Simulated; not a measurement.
# Gd₂O₃: which moments are parallel?

Gd₂O₃, trigonal, space group P3̄m1 (No. 164). Collinear spins, PBEsol+U. Red arrows stand for moments up, blue ones for moments down; the arrows' direction in space is only a way to draw them. Other atoms are drawn small. Thin lines mark a cell that repeats in the calculation.

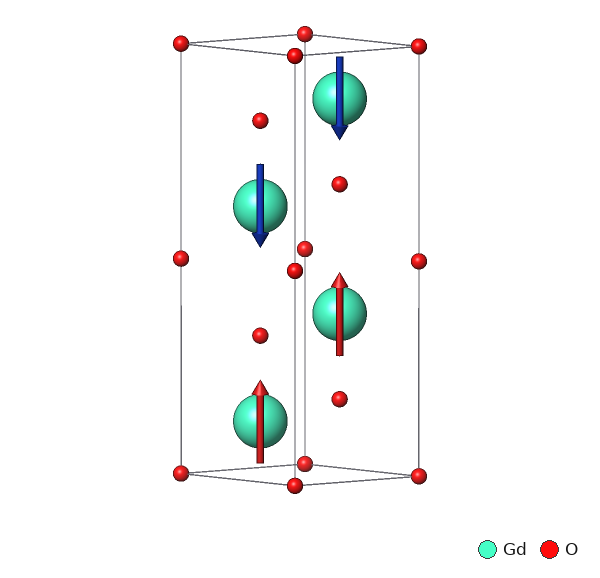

The Gd atoms carry 6.83 μB each, as the program attributes them to the atoms. Counted once each, as many moments point up as down, so the order is antiferromagnetic. Seen from any one Gd atom, all three Gd at 3.63 Å are antiparallel; all three Gd at 3.67 Å are parallel; all six Gd at 3.73 Å are parallel. One run doesn't tell whether another order has a lower energy.

Measured cost: 10 s on 4 threads of Arm Neoverse V2, shared host (SCF, PBEsol+U, spin-polarised, Gd2O3, 10 atoms, k-mesh 8×8×3, cutoff 420 eV).
